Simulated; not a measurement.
**A failed many-body run on Al2O3 (Corundum)**

A first try at the G0W0 gap of Al2O3 (Corundum), what the program said, and an input that works.

Method: G0W0 on PBE, plane waves, PAW.

## (1) Starting point

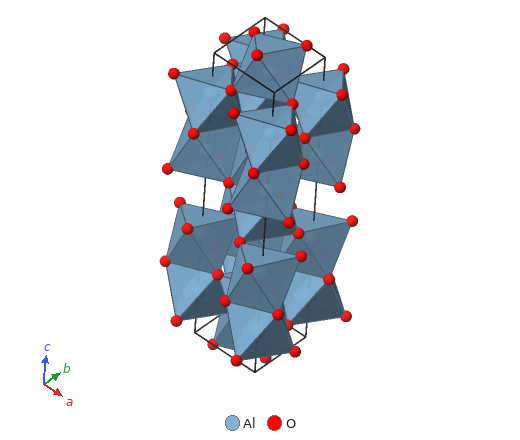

Start, viewed slightly off an axis; aluminium light blue, oxygen red. This picture shows the conventional cell, with its axes. Some periodic images of atoms are drawn too.

The cell and positions come from the Crystallography Open Database and are kept as given unless a step says otherwise. The default PAW set here is soft_2. Its files were made with PBE.

## (2) First try

Input file input.yaml:

```yaml
crystal:
  lattice:
    - [2.38025, 1.3742379782, 4.3318666667]
    - [-2.38025, 1.3742379782, 4.3318666667]
    - [0.0, -2.7484759565, 4.3318666667]
  atoms:
    - { symbol: Al, position: [0.35216, 0.35216, 0.35216] }
    - { symbol: Al, position: [0.14784, 0.14784, 0.14784] }
    - { symbol: Al, position: [0.64784, 0.64784, 0.64784] }
    - { symbol: Al, position: [0.85216, 0.85216, 0.85216] }
    - { symbol: O, position: [0.55668, 0.94332, 0.25] }
    - { symbol: O, position: [0.25, 0.55668, 0.94332] }
    - { symbol: O, position: [0.94332, 0.25, 0.55668] }
    - { symbol: O, position: [0.44332, 0.05668, 0.75] }
    - { symbol: O, position: [0.75, 0.44332, 0.05668] }
    - { symbol: O, position: [0.05668, 0.75, 0.44332] }
kpoints:
  mp_grid: { grid: [4, 4, 4] }
hamiltonian:
  xc: pbe
scf:
  occupations: { method: fixed }
  max_iter: 60
gw:
  n_empty_bands: 89
  ecut_chi: 60
  qp_bands: [v3, c3]
  qp_kpoints: band_edges
  screening: { model: contour_deformation }
total_charge: 1
```

Run with:

```bash
dft run input.yaml --threads 3 --pin off --max-ram 92160MiB --backend cuda --events-out ev --progress --plain --runs-dir out --devices 1 --max-vram 13GiB  # rebuilt from the run's record
```

Numbers of over 12 decimals in the logs are rounded to 6 here.

What it wrote:

```text
Error: inconsistent input (scf.occupations.method, magnetization): a σ = 0 step fill (method: fixed, or a smearing width below the step floor) cannot realise an odd electron count (47) — the per-k integer fill puts the same N_el/2 bands in each spin channel; use a smearing method with a finite width, such as fermi_dirac
```

The job ended after 0.12 s (3 threads of AMD EPYC 7R13 (Zen 3), shared host; peak memory 0.082 GiB).

Q: What is the fault?

The program refused the input before any cycle.

The program's message: “Error: inconsistent input (scf.occupations.method, magnetization): a σ = 0 step fill (method: fixed, or a smearing width below the step floor) cannot realise an odd electron count (47) — the per-k int …”

The fault: a charged cell. Adding or removing electrons leaves a partly filled band.

## (3) A better input

Now the one-shot GW correction: screening in the RPA, then the self-energy of the levels asked for.

input.yaml, as its differences from that of step 2:

```diff
@@ -22,6 +22,5 @@
   occupations: { method: fixed }
-  max_iter: 60
 gw:
-  n_empty_bands: 89
-  ecut_chi: 60
+  n_empty_bands: 76
+  ecut_chi: 54
   qp_bands: [v3, c3]
@@ -29,2 +28 @@
   screening: { model: contour_deformation }
-total_charge: 1
```

What it wrote:

```text
GPUs: using 1 of 1 available (devices: 1).
[...]
device memory: the entry about to start is reckoned to put 1.7 GiB on a device that reports 54.2 GiB free (of which the cap on the GPU budget leaves the run 13.0 GiB)
GPU FFT provider: cuFFT
GPU libraries: cuBLAS 13.8.2, cuFFT 12.4.0, cuSOLVER 12.3.4
Crystal: 10 atoms, lattice volume = 85.018 Å³
Basis set: ecut = 420 eV, 1653 PW (Γ)
Bands: 34, of which v1, the nominal top of the filled ones, is band 24 counted from 1 (23 counted from 0)
Symmetry: 12 space group operations
[...]
k-points: 13 of 64
[...]
GPU buffer pool allocated for 46656 grid points (all kernels)
GPU transforms: local potential and band sums: pruned to the plane-wave sphere, on 36×36×36
[...]
SCF iter   1: F=—  HF=-5569.548618 eV  |F-HF|=—  |Δ(HF+E_count)|=         —  Δρ=1.69e-3  dr2=1.16e-3  ethr=1.77e-3  ⟨swp⟩=5.3  Hψ=1777  notcnv=0  defer=87
[...]
0    22      7.7066   -26.9900     4.6987   -21.3928  0.8179     6.8026     6.8081  root
     0    23      7.7066   -26.9900     4.6987   -21.3928  0.8179     6.8026     6.8081  root
     0    24      7.7510   -26.9138     4.6596   -21.3873  0.8184     6.8790     6.8841  root
     0    25     13.9678   -11.3835    -3.7441   -16.6328  0.8588    15.4839    15.4731  root
     0    26     16.9106    -7.9116    -4.0188   -13.5347  0.8604    18.5288    18.5149  root
     0    27     18.5127   -10.0280    -4.1422   -16.4078  0.8515    20.7809    20.7502  root
     1    22      7.3014   -26.5359     4.7959   -20.7076  0.8146     6.2612     6.2689  root
     1    23      7.5967   -26.8143     4.7392   -21.1261  0.8167     6.6414     6.6477  root
[...]
12    24      7.3684   -26.7487     4.7744   -20.9898  0.8159     6.3769     6.3838  root
    12    25     16.4293   -10.5419    -3.9228   -16.2397  0.8516    18.2221    18.2043  root
    12    26     16.4293   -10.5419    -3.9228   -16.2397  0.8516    18.2221    18.2043  root
    12    27     18.8590    -7.1141    -4.1492   -13.0268  0.8591    20.6410    20.6225  root
[key lines of the parts left out:]
SCF converged after 6 iterations
Free energy (F): -5569.550833 eV
Fermi energy:    7.750965 eV
```

Elapsed: 9.7 s, on 1 × NVIDIA H100 80GB HBM3 (shared by 6 runs) with 3 threads; peak memory 1.1 GiB; 13 s of CPU time.

This step gave:

- bands summed: 100
- RPA ε∞ on this mesh (eigenvalues): 3.105, 3.135, 3.135
- plane waves in the screening matrix: 71
- q-points in the mesh: 64
- G0W0 gap on the mesh: 8.589 eV
- k of the valence top: 0, 0, 0
- k of the conduction bottom: 0, 0, 0
- starting gap on the mesh: 6.217 eV
- Z at the valence top: 0.8184
- Z at the conduction bottom: 0.8588
- least direct G0W0 gap on the computed points: 8.589 eV

The gap on the mesh goes from 6.22 eV to 8.59 eV, a correction of +2.37 eV. Between the two edge states, bare exchange in place of the xc potential would open the gap by 10.78 eV, and correlation takes back 8.40 eV.

## (4) Outcome

```yaml
first_try: refused after 0.12 s
better_run: G0W0 gap on the mesh 8.59 eV (4×4×4 mesh, 76 empty bands, screening to 54 eV)
```

In words: The second run differs in: empty bands, screening cutoff (eV), cell charge and iteration cap. Bands and cutoff are finite, so the gap is not at the basis limit. The miss can reach some tenths of an eV and take either sign; the mesh is an error of its own.

[Paths, hosts, dates, memory and timing lines, banners, echoed tables and standing remarks are left out of the program output.]

[Logs are printed without paths, hosts, clocks, repeated set-up lines and the standing remarks that a program may print on its own settings, such as how far it seeks lower states.]

[Runs of the session that timed out or met a known fault of the program may be left out.]

[Cells called generated may have been cut or substituted from an entry of the Crystallography Open Database or the Materials Project.]

[Hosts, paths, dates, database ids (printed as entryN), source tags and the programs' standing remarks are cut or masked in the printed files.]
